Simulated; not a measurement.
# The crystal structure of Sr₄As₂O

Sr₄As₂O (space group I4/mmm, No. 139), a = 4.751 Å and c = 15.975 Å. The picture shows the structure after relaxing cell and atoms with LDA.

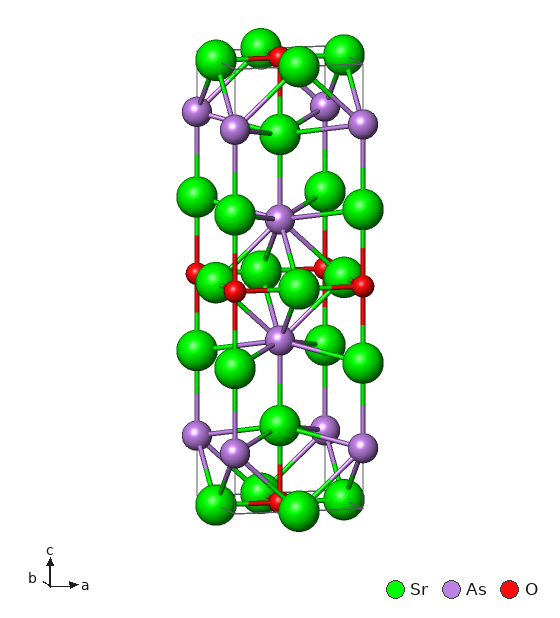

An atom on a face belongs half to this cell, one on an edge a quarter and one at a corner an eighth, since the neighbouring cells share it. That gives:

| element | place | drawn | share of each | atoms |
| --- | --- | --- | --- | --- |
| Sr | on an edge | 16 | 1/4 | 4 |
| Sr | on a face | 4 | 1/2 | 2 |
| Sr | inside | 2 | 1 | 2 |
| As | on an edge | 8 | 1/4 | 2 |
| As | inside | 2 | 1 | 2 |
| O | on an edge | 4 | 1/4 | 1 |
| O | on a face | 2 | 1/2 | 1 |

So the cell holds 8 Sr, 4 As and 2 O, which is two formula units of Sr₄As₂O.

Its volume is 360.58 Å³ and the atoms in it weigh 1032.64 u, so the density is 1032.64 × 1.6605 / 360.58 = 4.76 g/cm³.

Whether Sr₄As₂O takes this structure at room conditions isn't tested here.

Measured cost: 3.8 min on 1 thread of Arm Neoverse V1, shared host (cell relaxation, LDA, Sr4As2O, 7 atoms, k-mesh 8×8×8, cutoff 420 eV).
